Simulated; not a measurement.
# The substitutional impurity F_C in SiC (F-43m) at charge 0, part 2 of 2

How does the lattice of SiC (F-43m) respond to F_C at charge 0, and which states lie at the filling edge? The model is a cell of 54 host atoms with 1 C taken out and 1 F put in.

Plane-wave PAW DFT, r2SCAN; relaxation and single points of a defect supercell.

So far: Set-up; Relaxation, r2SCAN.

## 2. Relaxation, r2SCAN (continued)

Level of this step: plane-wave PAW DFT, r2SCAN; relaxation of all atoms of a defect supercell; PAW set soft_1.

Relaxation path:

| step | energy less that of the first step (eV) | largest force component (eV/Å) |
| --- | --- | --- |
| 1 | 0.0000 | 4.4796 |
| 2 | -3.1597 | 2.3712 |
| 3 | -4.2916 | 1.0657 |
| 4 | -4.5368 | 0.5074 |
| 5 | -4.5440 | 0.6644 |
| 6 | -4.6623 | 0.2380 |
| 7 | -4.6943 | 0.3016 |
| 8 | -4.7361 | 0.4054 |
| 9 | -4.7831 | 0.3728 |
| 10 | -4.7802 | 0.5511 |
| 11 | -4.8517 | 0.1754 |
| 12 | -4.8591 | 0.1093 |
| 13 | -4.8581 | 0.1121 |
| 14 | -4.8595 | 0.0508 |
| 15 | -4.8603 | 0.0150 |
| 16 | -4.8603 | 0.0149 |

Relaxation steps 10, 13 were tried and not accepted.

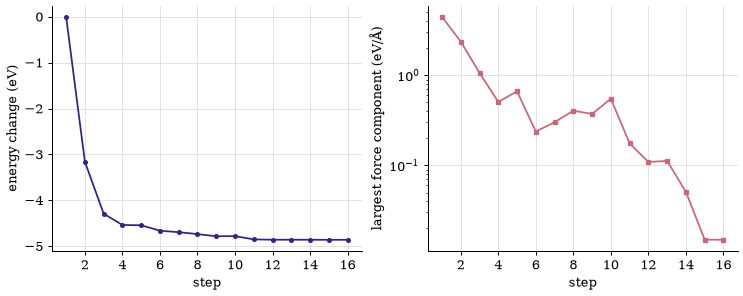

Energy and largest force along the relaxation.

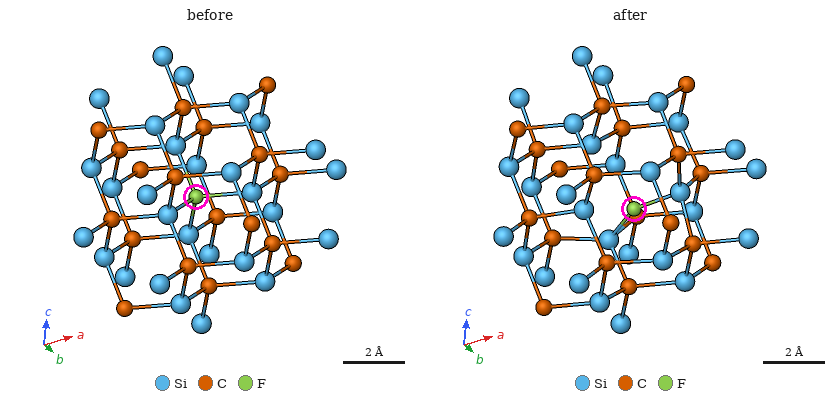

Before and after: the atoms that start within 5 Å of the centre. F28, which moves most, is ringed if it is among them.

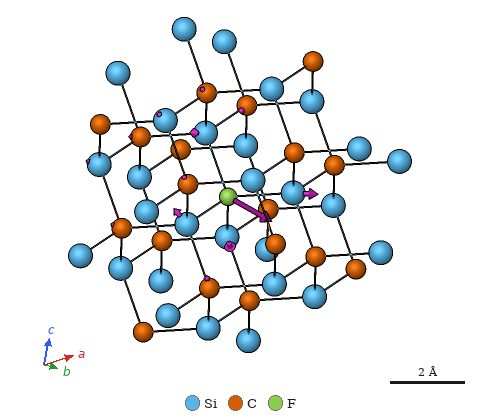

Displacements in the relaxation from the typed sites near the centre, exaggerated, the mean shift taken out; the longest in the cell stands for 0.83 Å.

The atoms that moved most (Å, from the sites as typed, ahead of the random displacement, the mean shift of all atoms taken out):

| atom | dx | dy | dz | length |
| --- | --- | --- | --- | --- |
| F28 | 0.001 | 0.001 | 0.826 | 0.826 |
| Si33 | 0.136 | -0.133 | 0.203 | 0.278 |
| Si45 | -0.133 | 0.135 | 0.202 | 0.277 |
| Si27 | 0.063 | 0.063 | -0.167 | 0.189 |
| Si29 | -0.063 | -0.063 | -0.165 | 0.187 |
| C26 | 0.064 | 0.064 | -0.047 | 0.102 |
| C30 | -0.063 | -0.063 | -0.047 | 0.100 |
| Si11 | 0.017 | -0.019 | -0.068 | 0.073 |

The largest force component ends at 0.0149 eV/Å, within the tolerance of 0.02 eV/Å. The energy fell by 4.86 eV, counted from the randomly displaced start.

Neighbours of F28 at the end:

| atom | distance (Å) |
| --- | --- |
| Si45 | 1.792 |
| Si33 | 1.792 |
| Si29 | 2.535 |
| Si27 | 2.538 |
| C34 | 2.605 |
| C46 | 2.605 |
| C44 | 2.606 |
| C32 | 2.606 |

## 3. Single point on the relaxed structure

This run also reports how far each state near the gap is spread, and the spin density at the nuclei.

Contents of q0_M1.point/input.yaml:

```yaml
crystal:
  checkpoint: "../q0_M1.relax.run"
  host: checkpoint
basis:
  ecutwfc: 500
  xc_grid: 2
hamiltonian:
  xc: r2scan
  pseudopotentials: { kind: paw, paw: { folder: soft_1 } }
kpoints:
  mp_grid: { grid: [2, 2, 2], shift: [0.5, 0.5, 0.5] }
magnetization:
  spin_polarized: true
  initial_magnetization: 1
  spin_locking: { lock_magnetization: hard }
scf:
  occupations: { method: fixed }
  max_iter: 60
output:
  forces: true
  eigenvalues: true
  charged_corrections:
    epsilon: 7.06
    static_epsilon: 10.43
    defect_position: [0.416667, 0.416667, 0.416667]
  eigenstates: { localisation: true }
  populations: true
  efg: {}
  band_densities: [{ bands: [v1, v1] }, { bands: [c1, c1] }]
  write_density: true
  write_potential: true
  volumetric_format: npy
checkpoint:
  read: "../q0_M1.relax.run"
  write: "../q0_M1.point.run"
  compress: false
  write_wavefunctions: false
  write_every: 100000
```

Started as:

```sh
$ dft run input.yaml --threads 4 --pin off --max-ram 7536MiB --backend cpu --events-out ev --progress --plain --runs-dir out
```

Numbers of over 12 decimals in the logs are rounded to 6 here.

The log of the run:

```text
[...]
crystal.checkpoint: the structure is that of <dir>, a `relax` run, at its step 16: its result, under r2scan at a charge of 0 e; 54 atoms read, 0 with a starting moment; crystal.structure_sha256 for this input is
[...]
Crystal: 54 atoms, lattice volume = 558.142 Å³
Basis set: ecut = 500 eV, 14163 PW (Γ), exchange–correlation on 144×144×144 points (8 copies of the dense FFT grid, shifted against one another)
Bands: 164, of which v1, the nominal top of the filled ones, is band 110 counted from 1 (109 counted from 0)
Symmetry: 1 space group operations
[...]
k-points: 4 of 8 (time reversal used)
[...]
Stability of the state it starts from, as read at its close in the collinear treatment: not read, because the mixer in use, unlike msr1, does not test its closes by its own steps (another_mixer); its run was given moments
Starting moments: Σ|m| = 1 μB on 54 of 54 sites; this step starts from the density that it was given
[...]
SCF iter   1: F=—  HF=-24619.073655 eV  |F-HF|=—  |Δ(HF+E_count)|=         —  Δρ=6.53e-7 (↑6.53e-7 ↓6.51e-7)  dr2=8.00e-9  dr2_τ=4.87e-11  dr2_m=4.20e-12  M=1.000 μB ∫|m|=1.048 μB  β_m=1.20  ethr=1.16e-11  ⟨swp⟩=3.0  Hψ=3074  notcnv=0
[...]
SCF iter   2: F=-24619.073655 eV  HF=-24619.073655 eV  |F-HF|=2.78e-9  |Δ(HF+E_count)|=   2.09e-9  Δρ=5.13e-7 (↑5.13e-7 ↓5.12e-7)  dr2=4.95e-9  dr2_τ=2.93e-11  dr2_m=2.05e-13  M=1.000 μB ∫|m|=1.048 μB  ethr=3.65e-12  ⟨swp⟩=6.0  Hψ=5492  notcnv=0
SCF 1 converged in 2 iterations: F = -24619.073655 eV  dr2 = 4.95e-9
[...]
this state was not tested for a lower state beside it, because the mixer in use, unlike msr1, does not test its closes by its own steps (another_mixer; see scf.mixing.algorithm and scf.lower_state_search)
SCF converged after 2 iterations
Magnetization: 1.0000 μB (110.0000 up, 109.0000 down)
Absolute magnetization: 1.0512 μB (∫|ρ↑−ρ↓|, with the PAW one-centre terms)
[...]
Per-site moments (μB) at R_I (Å): [(0.00363952, 0.777269), (0.00153237, 0.775230), (0.00782981, 0.775230), [... 51 left out ...]
Free energy (F): -24619.073655 eV
[...]
Internal energy: -24619.073655 eV  (E = F + TS)
E sigma→0 (E₀):  -24619.073655 eV
Fermi energy:    11.622402 (↑ 11.826148, ↓ 10.101998) eV
[...]
--- Forces (eV/Å), atoms counted from 1 ---
  atom   1  Si     0.00011119    -0.00263702     0.00268284
  atom   2  C     -0.00041545     0.00209008    -0.00070498
  [... 13 atoms left out ...]
  atom  16  C     -0.00342380     0.00450514     0.00053046
  [... 9 atoms left out ...]
  atom  26  C      0.00387264     0.00493951     0.00610044
  atom  27  Si     0.00440073     0.00361684    -0.00972976
  atom  28  F      0.00156839    -0.00015349     0.00799839
  atom  29  Si     0.00303985     0.00192409     0.00407879
  atom  30  C      0.00360174     0.00348919    -0.00184801
  [... 2 atoms left out ...]
  atom  33  Si    -0.00022531     0.00747987     0.00262761
  [... 6 atoms left out ...]
  atom  40  C      0.00155015    -0.00001859     0.00124990
  [... 4 atoms left out ...]
  atom  45  Si     0.00935704     0.00162649     0.00675001
  atom  46  C     -0.00310127     0.00348344     0.00050115
  [... 8 atoms left out ...]
  max |Σ_I F_I| component: 3.86e-3 eV/Å
--- PAW observables at the nuclei: V_zz in 10²¹ V/m², potentials from the cell's mean, atoms counted from 1 ---
  [... 30 lines on atoms farther from the defect left out ...]
  atom  16  C  V_zz =    -0.705181   η = 0.8434   by run symmetry: allowed
            electrostatic potential = -418.115129 V   contact ρ = 865.663386 e/Å³   contact ρ_s (e/Å³): all electrons +0.093499, valence +0.084099
  [... 18 lines on atoms farther from the defect left out ...]
  atom  26  C  V_zz =    +1.123627   η = 0.2975   by run symmetry: allowed
[...]
atom  27  Si V_zz =    -2.748328   η = 0.4754   by run symmetry: allowed
[...]
atom  28  F  V_zz =   +17.341821   η = 0.0977   by run symmetry: allowed
[...]
atom  29  Si V_zz =    -2.781069   η = 0.4367   by run symmetry: allowed
[...]
atom  30  C  V_zz =    +1.133365   η = 0.2809   by run symmetry: allowed
[...]
atom  33  Si V_zz =   +10.883757   η = 0.1673   by run symmetry: allowed
[...]
atom  40  C  V_zz =    -0.704789   η = 0.8447   by run symmetry: allowed
[...]
atom  45  Si V_zz =   +10.880970   η = 0.1668   by run symmetry: allowed
[...]
atom  46  C  V_zz =    -0.677373   η = 0.9199   by run symmetry: allowed
[...]
--- Band table (eV; the first three rows and the last of 8) ---
[...]
[... further k-points left out ...]
--- Löwdin populations: 54 sites ---
  site symbol       q [e]    m [muB]
     0     Si      2.9534     0.0204
     1      C      4.9767     0.0051
  [... 13 atoms left out ...]
    15      C      4.9578     0.0011
  [... 9 atoms left out ...]
    25      C      4.9293     0.0059
    26     Si      3.2633     0.0452
    27      F      7.4158     0.0062
    28     Si      3.2594     0.0327
    29      C      4.9286     0.0039
  [... 2 atoms left out ...]
    32     Si      2.8241     0.0619
  [... 6 atoms left out ...]
    39      C      4.9579     0.0012
  [... 4 atoms left out ...]
    44     Si      2.8236     0.0614
    45      C      4.9855     0.0028
  [... 8 atoms left out ...]
  spilling = 0.010629 (of n_electrons = 219.000000)
--- Band densities, each state counted as filled ---
  window                                       electrons  max residual (eV)  cut levels
  bands: [v1, v1]                    1.000000 + 1.000000             1.4e-5           0
  bands: [c1, c1]                    1.000000 + 1.000000             1.1e-5           0
```

Elapsed: 54 s, on 4 threads of Intel Xeon Platinum 8259CL at 2.50GHz (Skylake/Cascade Lake), shared host; peak memory 2.8 GiB; 3.2 min of CPU time.

From eigenstates.tsv, first k-point; energies on the run's zero. The participation number counts the atoms that a state is spread over, of 54; bands count from 0.

| spin | band | energy (eV) | occupation | participation | largest share on | share |
| --- | --- | --- | --- | --- | --- | --- |
| down | 103 | 8.524 | 1.00 | 33.1 | C6 | 0.05 |
| down | 104 | 8.634 | 1.00 | 37.4 | C26 | 0.05 |
| down | 105 | 8.674 | 1.00 | 37.5 | C50 | 0.05 |
| down | 106 | 9.133 | 1.00 | 33.3 | C6 | 0.05 |
| down | 107 | 9.168 | 1.00 | 33.1 | C30 | 0.05 |
| down | 108 | 9.777 | 1.00 | 11.1 | Si29 | 0.19 |
| down | 109 | 11.994 | 0.00 | 39.3 | Si29 | 0.06 |
| down | 110 | 12.234 | 0.00 | 46.8 | Si3 | 0.04 |
| down | 111 | 12.424 | 0.00 | 21.9 | Si27 | 0.15 |
| down | 112 | 12.505 | 0.00 | 47.5 | Si3 | 0.04 |
| down | 113 | 12.854 | 0.00 | 36.7 | Si27 | 0.08 |
| up | 104 | 8.626 | 1.00 | 37.3 | C26 | 0.05 |
| up | 105 | 8.662 | 1.00 | 37.5 | C50 | 0.05 |
| up | 106 | 9.118 | 1.00 | 33.3 | C6 | 0.05 |
| up | 107 | 9.160 | 1.00 | 33.1 | C30 | 0.05 |
| up | 108 | 9.673 | 1.00 | 11.7 | Si29 | 0.18 |
| up | 109 | 11.826 | 1.00 | 36.8 | Si33 | 0.06 |
| up | 110 | 12.110 | 0.00 | 45.7 | Si3 | 0.05 |
| up | 111 | 12.305 | 0.00 | 21.9 | Si27 | 0.14 |
| up | 112 | 12.420 | 0.00 | 47.5 | Si3 | 0.04 |
| up | 113 | 12.763 | 0.00 | 35.0 | Si27 | 0.09 |
| up | 114 | 12.914 | 0.00 | 46.6 | Si25 | 0.04 |

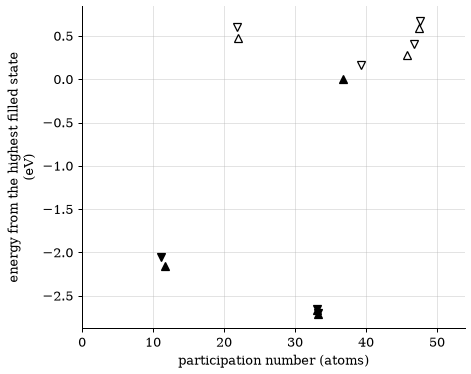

States next to the filling edge at the first k-point: energy against spread. Filled marks are occupied, open marks empty; triangles up and down are the spins.

Valence electrons by atom (Löwdin), nearest atoms first, with the excess over far atoms of the same element, which can also hold differences between inequivalent host sites (the log counts sites from 0):

| atom | distance from the centre (Å) | electrons | excess |
| --- | --- | --- | --- |
| F28 | 0.83 | 7.416 | - |
| Si29 | 1.92 | 3.259 | 0.307 |
| Si27 | 1.92 | 3.263 | 0.311 |
| Si45 | 2.16 | 2.824 | -0.128 |
| Si33 | 2.17 | 2.824 | -0.128 |
| C26 | 2.99 | 4.929 | -0.045 |
| C30 | 2.99 | 4.929 | -0.046 |
| C40 | 3.04 | 4.958 | -0.016 |

The atoms' spheres hold 0.19 of the 1 μB, none over 0.02 μB.

Contact couplings A = (2/3) μ0 ge μB gN μN ρs / (2S h), for each element's most abundant magnetic isotope:

| atom | isotope | distance from the centre (Å) | contact spin density (e/Å³) | A (MHz) |
| --- | --- | --- | --- | --- |
| F28 | 19F | 0.83 | 0.184 | 114.8 |
| Si27 | 29Si | 1.92 | 0.400 | -52.7 |
| Si29 | 29Si | 1.92 | 0.276 | -36.3 |
| C22 | 13C | 3.13 | 0.207 | 34.5 |
| C10 | 13C | 3.13 | 0.206 | 34.3 |
| Si3 | 29Si | 4.74 | 0.247 | -32.5 |
| C50 | 13C | 4.36 | 0.178 | 29.6 |
| C24 | 13C | 3.12 | 0.149 | 24.8 |
| C12 | 13C | 3.13 | 0.149 | 24.8 |
| Si33 | 29Si | 2.17 | 0.181 | -23.8 |

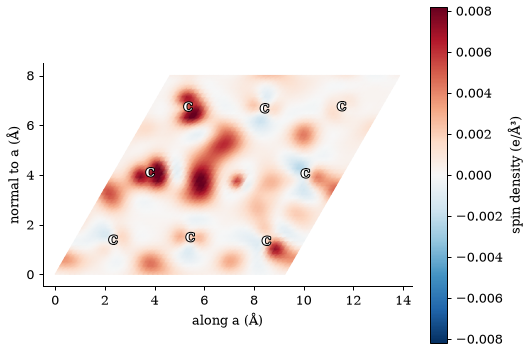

Spin density in the ac plane at fractional y = 0.417, through the centre, with atoms of C within 0.45 Å of it.

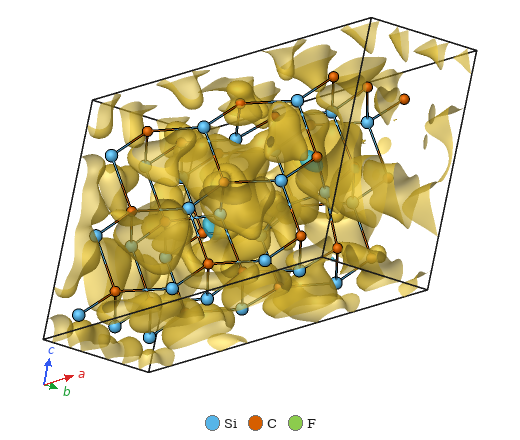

Surfaces of spin density = ±0.0034 e/Å³, which hold about 50 % of the integral of its size. The two colours are the two signs.

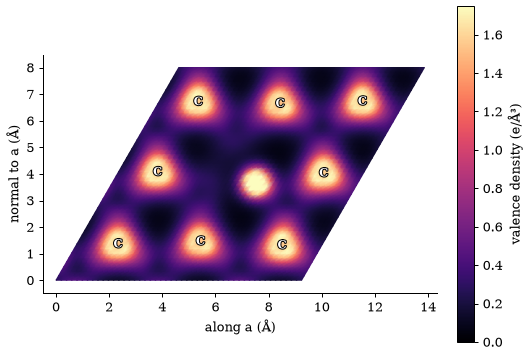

Valence density in the ac plane at fractional y = 0.417, through the centre, with atoms of C within 0.45 Å of it. It is the smooth field of the valence electrons, not physical close to the nuclei.

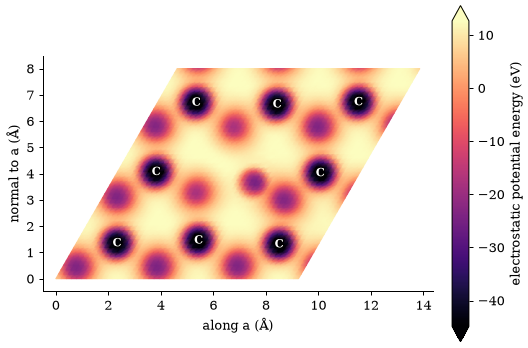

Electrostatic potential energy in the ac plane at fractional y = 0.417, through the centre, with atoms of C within 0.45 Å of it. With pseudopotentials it is smooth inside the atoms' cores, unlike the true potential.

From the caveats of place-levels on the r2SCAN run of this state at a 2×2×2 shifted mesh, each cut to its opening words:

- charge 0 (1 μB): a band-filling correction moves a carrier to the host's band edge, which changes its energy by -0.313 eV
- charge 0 (1 μB): its alignment with the host at atomic sites is doubtful: the mean over the far sites moves by -0.0817 eV from their farther parts to their nearer, more than [...]
- charge 0 (1 μB): flagged: stability check not made

## 4. Results

| Quantity | Value |
| --- | --- |
| charge | 0 |
| total moment | 1.00 μB, locked in the input |
| energy gained in the first finished relaxation of this state as set up | 4.86 eV, from the randomly displaced start |
| largest displacement from the ideal sites | 0.83 Å |
| neighbours of F28 | Si 1.79, Si 1.79, Si 2.54, Si 2.54, C 2.60, C 2.60, C 2.61, C 2.61 Å |
| move of F28 off its site | 0.83 Å |
| states at the filling edge | highest filled above lowest empty |

In words: At charge 0 the cell relaxes by 4.86 eV from its start (a figure that depends in part on that start) in its first finished relaxation; after the last one (r2SCAN) atoms stand up to 0.83 Å from the ideal sites. place-levels (r2SCAN) holds charge 0 at 1 μB, and puts (+1/0) at 1.77 eV (with band filling) and (0/−1) at 1.78 eV (with band filling) above the valence top, with a gap of 1.71 eV. The energy fell by 4.860 eV from the randomly displaced start; against the sites as typed, F28 ends farthest off, by 0.83 Å, once the mean shift is taken out. F28 ends 0.83 Å from where it was put, so the defect's name tells the start alone. Under r2SCAN at a 2×2×2 shifted mesh, the highest filled level lies above the lowest empty one, over k-points or spin channels, which fixed occupations don't describe. Under r2SCAN at a 2×2×2 shifted mesh, the place-levels run that reads this state adds a band-filling term of -0.31 eV, which it does where it finds carriers beyond a band edge of the host. Under r2SCAN the spin or a carrier reads as spread out; as far as it is, those hyperfine couplings shrink as the cell grows and aren't those of a centre alone. What this leaves open: r2SCAN makes the gap too small and tends to spread out bound carriers.

[Logs are printed without paths, hosts, clocks, repeated set-up lines and the standing remarks that a program may print on its own settings, such as how far it seeks lower states.]

[Hosts, paths, dates, database ids (printed as entryN), source tags and the programs' standing remarks are cut or masked in the printed files.]

[A defect's name tells the site on which it was built; relaxed atoms can leave that site.]

[For some hosts the program warned that the k-mesh of the response run may be too coarse for force constants and the static dielectric constant; such warnings are not shown here.]
